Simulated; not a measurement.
# Run report: LaMg2Pd, single-point calculation

The run: single-point calculation of LaMg2Pd (8 atoms in the cell). Method and program: DFT r2SCAN, scalar-relativistic, plane waves, PAW, no spin polarisation.

The structure derives from a Materials Project entry. Figures and captions count atoms from 1; the log counts them from 0 in places.

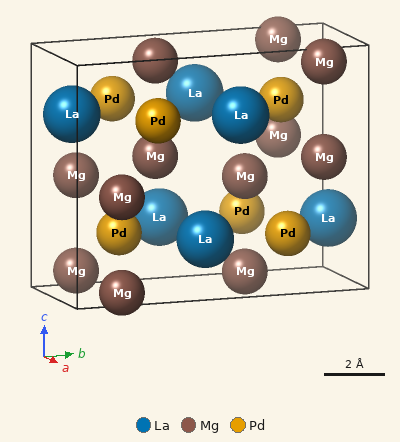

Figure 1. The input geometry (spheres-only view of the cell 2 times as large as that of the calculation, set on its symmetry axes, seen slightly off an axis). An atom can appear more than once, as a periodic image.

## Input file
```yaml
crystal:
  lattice:
    - [2.17873096, -5.2635277, 0.0]
    - [2.17873096, 5.2635277, 0.0]
    - [0.0, 0.0, 8.35497273]
  atoms:
    - { symbol: La, position: [0.43943853, 0.56056147, 0.75] }
    - { symbol: La, position: [0.56056147, 0.43943853, 0.25] }
    - { symbol: Mg, position: [0.15374736, 0.84625264, 0.94591863] }
    - { symbol: Mg, position: [0.84625264, 0.15374736, 0.05408137] }
    - { symbol: Mg, position: [0.84625264, 0.15374736, 0.44591863] }
    - { symbol: Mg, position: [0.15374736, 0.84625264, 0.55408137] }
    - { symbol: Pd, position: [0.72248712, 0.27751288, 0.75] }
    - { symbol: Pd, position: [0.27751288, 0.72248712, 0.25] }
basis:
  ecutwfc: 500
kpoints:
  mp_grid: { grid: [4, 4, 2] }
hamiltonian:
  xc: r2scan
scf:
  occupations: { method: gaussian, width: 0.1 }
output:
  forces: true
  stress: true
  eigenvalues: true
```

Run as:
```bash
dft run input.yaml --threads 8 --pin off --max-ram 14336MiB --backend cpu --events-out ev --progress --plain --runs-dir out
```

## The program's output
```
Engine: dft, x86_64-unknown-linux-gnu
Pseudopotentials: kind: paw
Pseudopotential: La, paw, valence charge 11, recommended cutoff 500 eV (meta_gga), La.paw
Pseudopotential: Mg, paw, valence charge 10, recommended cutoff 500 eV (meta_gga), Mg.paw
Pseudopotential: Pd, paw, valence charge 18, recommended cutoff 500 eV (meta_gga), Pd.paw
Functional definition: r2SCAN
  parameter k0 = 0.174
  parameter k1 = 0.065
  parameter a1 = 4.9479
  exchange = r2scan_x(k0 = k0, k1 = k1, a1 = a1)
  correlation = r2scan_c
Crystal: 8 atoms, lattice volume = 191.626 Å³
Basis set: ecut = 500 eV, 4859 PW (Γ), exchange–correlation on 180×180×256 points (64 copies of the dense FFT grid, shifted against one another)
Bands: 59, of which v1, the nominal top of the filled ones, is band 49 counted from 1 (48 counted from 0)
Symmetry: 8 space group operations
Space group: Cmcm (ITA 63), of the structure as read, at distance tolerance 5.8e-5 Å
k-points: 14 of 32
Non-local potential: La, projectors of the file, l = 0: 3, l = 1: 2, l = 2: 2, l = 3: 3
Non-local potential: Mg, projectors of the file, l = 0: 3, l = 1: 2, l = 2: 1
Non-local potential: Pd, projectors of the file, l = 0: 2, l = 1: 2, l = 2: 2, l = 3: 1
PAW form: soft (Blöchl's): semilocal exchange-correlation on the pseudo side does not see the compensation charge
PAW frozen core: La, regenerated for the run's functional (the file was generated under x = pbe(κ = 0.804, μ = 0.2195149727645171), c = pbe(β = 0.06672455060314922))
PAW frozen core: Mg, regenerated for the run's functional (the file was generated under x = pbe(κ = 0.804, μ = 0.2195149727645171), c = pbe(β = 0.06672455060314922))
PAW frozen core: Pd, regenerated for the run's functional (the file was generated under x = pbe(κ = 0.804, μ = 0.2195149727645171), c = pbe(β = 0.06672455060314922))
PAW one-centre angular grid: La, 974 points (default); XC on 160 Gauss nodes
PAW one-centre angular grid: Mg, 302 points (default); XC on 224 Gauss nodes
PAW one-centre angular grid: Pd, 590 points (default); XC on 160 Gauss nodes
Initial density: superposition of atomic densities (neutral atoms: chi_scale 0, normalization atom), corrected by the library's trained network
Initial wavefunctions: pseudopotential atomic-orbital guess
Functional: x = r2scan, c = r2scan; τ floored in thin density (d = 2e-4 eV/Å³)
SCF iter   1: F=—  HF=-34210.748037 eV  |F-HF|=—  |Δ(HF+E_count)|=         —  Δρ=1.14e-2  dr2=3.57e-1  dr2_τ=4.24e-2  ethr=1.77e-3  ⟨swp⟩=8.2  Hψ=3429  notcnv=0
preconditioner: auto → Resta (q_TF=auto, 2.440 Å⁻¹)  ε∞=5.8  [insulator: Δε(μ)=0.180 eV  Ē_g=8.345 eV  σ=0.100 eV  W_gap=0.77  n_scr=50 (ndim 8)  ℏωp=18.2 eV  f_vac=0.000  D(μ)=3.29/eV (n_scr^D=22)  ε∞_Penn≈5.8]
SCF iter   2: F=—  HF=-34210.863968 eV  |F-HF|=—  |Δ(HF+E_count)|=   1.16e-1  Δρ=6.28e-3  dr2=5.63e-2  dr2_τ=9.59e-3  ethr=3.65e-4  ⟨swp⟩=3.6  Hψ=1480  notcnv=0  defer=60
SCF iter   3: F=—  HF=-34210.858386 eV  |F-HF|=—  |Δ(HF+E_count)|=   5.58e-3  Δρ=2.43e-3  dr2=1.87e-2  dr2_τ=1.36e-3  ethr=5.75e-5  ⟨swp⟩=2.9  Hψ=1474  notcnv=0  defer=46
automatic band count: iteration 3 solves 58 bands in place of 59: the levels show a gap, and the empty bands left out lie too high to hold charge; the band table lists the bands solved (type scf.n_extra_bands for more)
SCF iter   4: F=—  HF=-34210.857483 eV  |F-HF|=—  |Δ(HF+E_count)|=   9.03e-4  Δρ=7.01e-4  dr2=1.14e-3  dr2_τ=4.99e-5  ethr=1.90e-5  ⟨swp⟩=3.2  Hψ=1127  notcnv=0  defer=46
SCF iter   5: F=—  HF=-34210.857874 eV  |F-HF|=—  |Δ(HF+E_count)|=   3.92e-4  Δρ=2.81e-4  dr2=2.35e-4  dr2_τ=6.51e-6  ethr=1.16e-6  ⟨swp⟩=2.1  Hψ=1162  notcnv=0  defer=46
SCF iter   6: F=—  HF=-34210.857932 eV  |F-HF|=—  |Δ(HF+E_count)|=   5.80e-5  Δρ=7.84e-5  dr2=1.53e-5  dr2_τ=2.49e-7  ethr=2.40e-7  ⟨swp⟩=2.0  Hψ=1092  notcnv=0  defer=46
SCF iter   7: F=—  HF=-34210.857946 eV  |F-HF|=—  |Δ(HF+E_count)|=   1.32e-5  Δρ=1.27e-5  dr2=2.76e-7  dr2_τ=1.19e-8  ethr=1.56e-8  ⟨swp⟩=2.0  Hψ=1138  notcnv=0  defer=33
automatic band count: iteration 7 solves 57 bands in place of 58: the levels show a gap, and the empty bands left out lie too high to hold charge; the band table lists the bands solved (type scf.n_extra_bands for more)
SCF iter   8: F=-34210.857946 eV  HF=-34210.857946 eV  |F-HF|=2.22e-8  |Δ(HF+E_count)|=   2.30e-7  Δρ=3.51e-6  dr2=2.41e-8  dr2_τ=4.17e-10  ethr=1.02e-10  ⟨swp⟩=17.1  Hψ=4343  notcnv=0
SCF 1 converged in 8 iterations: F = -34210.857946 eV  dr2 = 2.41e-8
  greatest PAW one-centre occupation: 1.003 electrons in one spin orbital (limit 2), on the Pd atom at site 7 (counted from 0), in its partial waves of l = 0
SCF converged after 8 iterations
Free energy (F): -34210.857946 eV
Harris-Foulkes:  -34210.857946 eV  (|F-HF|=2.22e-8)
Internal energy: -34210.840516 eV  (E = F + TS)
E sigma→0 (E₀):  -34210.849231 eV
Entropy (-TS):   -0.017430 eV (-2.179 meV/atom)
Fermi energy:    10.139018 eV
--- Per-component energies (eV) ---
  E_band       = -2100.271887
  E_kinetic    = 1715.394178
  E_local      = -13051.127340  (includes V_loc(G=0)·N_el)
  E_nonlocal   = 1002.487596
  E_hartree    = 5053.907011
  E_xc         = -691.998694
  E_vxc        = -944.340446  (∫ρ·V_xc dr)
  E_paw        = -19603.172747  (= ΣΔE_a)
  E_vpaw       = -993.365063  (= ΣTr[D̂ρ^β])
  E_aug_tail   = 0.000211  (compensation charges beyond the density's cutoff)
  E_vtau       = 62.866090  (kinetic-family band-sum trace: ∫τ·v_τ [+ j·A + Jᵃ·Aᵃ] dr)
  E_ewald      = -8635.458749
  E_core_change = -0.871981  (= ΣΔE_core)
  E_smearing   = -0.017430  (= −TS)
  E_closure    = 0.000000  (closes the sum)
  Σ components = -34210.857946   (vs F -34210.857946, Δ=0.00e0)
--- Forces (eV/Å), atoms counted from 1 ---
  atom   1  La     0.00000000    -0.12297719    -0.00000000
  atom   2  La    -0.00000000     0.12297719     0.00000000
  atom   3  Mg    -0.00000000     0.01453560    -0.02801013
  atom   4  Mg     0.00000000    -0.01453560     0.02801013
  atom   5  Mg     0.00000000    -0.01453560    -0.02801013
  atom   6  Mg    -0.00000000     0.01453560     0.02801013
  atom   7  Pd    -0.00000000    -0.02320365     0.00000000
  atom   8  Pd     0.00000000     0.02320365    -0.00000000
  max |Σ_I F_I| component: 1.39e-17 eV/Å
--- Stress (GPa, compression-positive) ---
       -0.362954       0.000000       0.000000
        0.000000      -0.406453      -0.000000
        0.000000      -0.000000      -0.766622
  P = ⅓ Tr σ = -0.5120 GPa (-5.120 kbar)
--- Band table (eV; the first three rows and the last of 14) ---
  k-point 0: bands = ["-76.9755", "-76.9755", "-68.3208", "-68.3204", "-68.3191", "-68.3187", "-41.9055", "-41.9054", "-41.8655", "-41.8654", "-41.8370", "-41.8369", "-33.4363", "-33.4354", "-33.4302", "-33.4300", "-33.4266", "-33.4245", "-33.4200", "-33.4196", "-33.4116", "-33.4082", "-33.4049", "-33.4021", "-24.0279", "-24.0162", "-7.4823", "-7.3640", "-7.3627", "-7.2799", "-7.2044", "-7.1837", "3.6934", "5.4810", "6.2771", "6.4322", "6.4492", "6.5989", "6.6505", "6.6654", "6.8352", "6.9229", "6.9401", "6.9725", "7.2682", "8.9160", "9.6024", "10.1739", "10.2893", "10.3606", "11.0014", "11.0962", "11.2098", "11.2365", "11.4689", "11.8454", "11.9345"]
  k-point 1: bands = ["-76.9755", "-76.9755", "-68.3206", "-68.3206", "-68.3189", "-68.3189", "-41.9055", "-41.9055", "-41.8654", "-41.8654", "-41.8369", "-41.8369", "-33.4359", "-33.4359", "-33.4301", "-33.4301", "-33.4256", "-33.4256", "-33.4198", "-33.4198", "-33.4101", "-33.4101", "-33.4033", "-33.4033", "-24.0221", "-24.0221", "-7.4044", "-7.4044", "-7.3414", "-7.3414", "-7.1941", "-7.1941", "4.3516", "4.3516", "6.3823", "6.3823", "6.4960", "6.4960", "6.6970", "6.6970", "6.7983", "6.7983", "6.9343", "6.9343", "8.7061", "8.7061", "9.5714", "9.5714", "10.6398", "10.6398", "10.6477", "10.6477", "11.3121", "11.3121", "11.8162", "11.8162", "11.9360"]
  k-point 2: bands = ["-76.9755", "-76.9755", "-68.3205", "-68.3202", "-68.3193", "-68.3190", "-41.9055", "-41.9054", "-41.8658", "-41.8658", "-41.8370", "-41.8369", "-33.4361", "-33.4351", "-33.4315", "-33.4309", "-33.4254", "-33.4235", "-33.4213", "-33.4204", "-33.4106", "-33.4083", "-33.4043", "-33.4023", "-24.0212", "-24.0099", "-7.4633", "-7.3679", "-7.3630", "-7.3158", "-7.2891", "-7.2701", "4.4077", "6.0551", "6.1156", "6.4445", "6.5292", "6.6093", "6.6361", "6.7232", "6.8003", "6.9016", "6.9510", "7.1855", "7.4437", "8.4819", "9.1830", "9.5781", "9.7958", "10.2533", "10.3350", "10.6529", "11.5411", "11.5804", "11.7389", "11.9280", "12.0952"]
  k-point 13: bands = ["-76.9755", "-76.9755", "-68.3204", "-68.3204", "-68.3191", "-68.3191", "-41.9056", "-41.9056", "-41.8654", "-41.8654", "-41.8369", "-41.8369", "-33.4313", "-33.4313", "-33.4305", "-33.4305", "-33.4301", "-33.4301", "-33.4193", "-33.4193", "-33.4104", "-33.4104", "-33.4031", "-33.4031", "-24.0190", "-24.0190", "-7.4439", "-7.4439", "-7.3578", "-7.3578", "-7.1876", "-7.1876", "5.1857", "5.1857", "6.0595", "6.0595", "6.5596", "6.5596", "6.5719", "6.5719", "6.7732", "6.7732", "7.0167", "7.0167", "7.5460", "7.5460", "9.1255", "9.1255", "10.7339", "10.7339", "11.3842", "11.3842", "11.7779", "11.7779", "12.0019", "12.0019", "12.0222"]
```

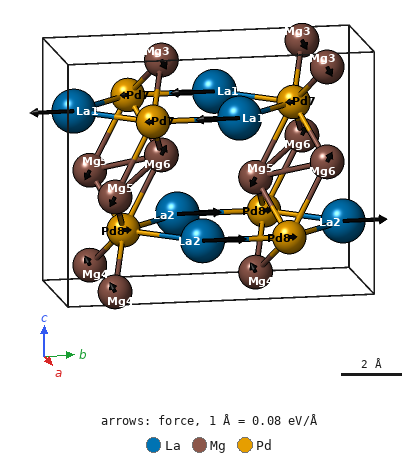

Figure 2. Forces on the atoms as black arrows (ball-and-stick view of the cell 2 times as large as that of the calculation, set on its symmetry axes, seen slightly off an axis; atoms are numbered from 1 in the order of the input). The largest act on La1, La2 (0.12 eV/Å). The geometry is not a stationary point of this energy.

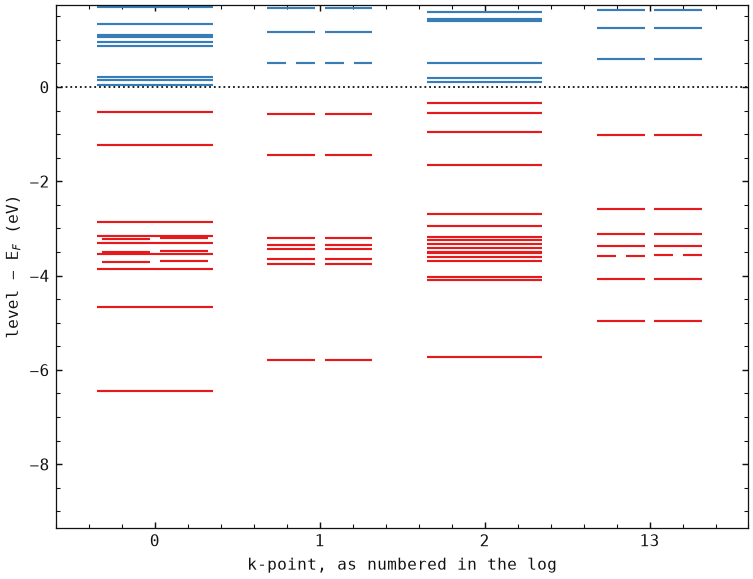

Figure 3. Kohn–Sham levels near the Fermi level (dotted) at the few k-points that the log prints; levels within 0.02 eV of each other stand side by side. The system is metallic on the full mesh.

## Results in brief

```tsv
quantity	value
outcome	converged
space group (tolerance 0.01 Å)	Cmcm (63)
electrons treated	98
free energy	−34210.8579 eV
Fermi energy	10.139 eV
gap on the k-point mesh	none (metallic)
pressure	−0.51 GPa
largest force (length of the vector)	0.123 eV/Å
hardware	8 threads of Intel Xeon (Sapphire Rapids), 32 GiB of memory available, shared host
wall time	2.6 s (CPU time 18 s)
peak memory	1.5 GiB
```
